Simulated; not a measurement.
# N_S in SrAl₂S₄: formation energy and charge states

N on an S site (N_S) in SrAl₂S₄ (Cccm), in a supercell of 56 atoms. The energies are PBEsol results of an electronic-structure code. Formation energies are given with chemical potentials of the pure elements. For S that is the S-rich limit. Other conditions shift all charge states alike, by an amount that depends on the compounds of N too. Each straight piece belongs to one charge state, whose charge is the slope; dots mark the transition levels.

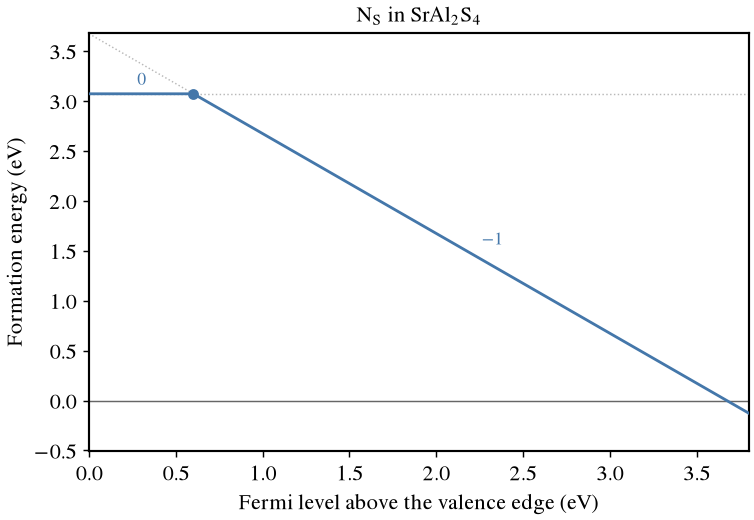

From the valence edge to the conduction edge the lowest charge state goes 0 → −1. The transition level is ε(0/−1) = 0.60 eV above the valence edge. The formation energy is negative above about 3.7 eV; the crystal would take up the defect until the Fermi level leaves that range.

```
charge state  formation energy at the valence edge (eV)  at the conduction edge (eV)
           0                                       3.07                         3.07
          −1                                       3.67                        −0.13
```

Charge states from 0 to −1 were run. Charged states carry corrections for the periodic images and the potential's zero, of up to 0.29 eV. PBEsol gives a gap of 3.80 eV, probably less than the measured one, and it can misplace deep levels by an eV or more. N is taken from the pure element. If one of its compounds is more stable under these conditions, the defect costs more, by the same amount in every charge state. Whether SrAl₂S₄ takes this structure at room conditions isn't tested here.

Values given without a source come from calculations.

Wall times in the study that this comes from, which may hold more runs than are used here, all on 2 threads of Arm Neoverse V2, shared host:

| run | level | formula | atoms | charge | k-mesh | cutoff | wall time |
| --- | --- | --- | --- | --- | --- | --- | --- |
| cell relaxation | PBEsol | SrAl2S4 | 14 | 0 | 6×6×3 | 420 eV | 67 s |
| DFPT phonons | PBEsol | SrAl2S4 | 14 | 0 | 5×5×3 | 420 eV | 14 min |
| relaxation of atoms | PBEsol | Sr8Al16S31N | 56 | -1 | 1×1×1 | 420 eV | 3.1 min |
| relaxation of atoms | PBEsol, spin-polarised | Sr8Al16S31N | 56 | 0 | 1×1×1 | 420 eV | 11 min |
| relaxation of atoms | PBEsol | SrAl2S4 | 28 | 0 | 1×1×2 | 420 eV | 16 s |
| SCF, from a saved state | PBEsol | Sr8Al16S31N | 56 | -1 | 1×1×1 | 420 eV | 27 s |
| SCF and fields at the nuclei, from a saved state | PBEsol, spin-polarised | Sr8Al16S31N | 56 | 0 | 1×1×1 | 420 eV | 71 s |
| SCF and bands | PBEsol | SrAl2S4 | 28 | 0 | 1×1×2 | 420 eV | 18 min |
| place-levels (post-processing) | PBEsol | Sr8Al16S31N | 56 | 0 | – | – | 0.12 s |

Each time is that of one step. Some steps read the files of earlier runs, which need not all be listed here.
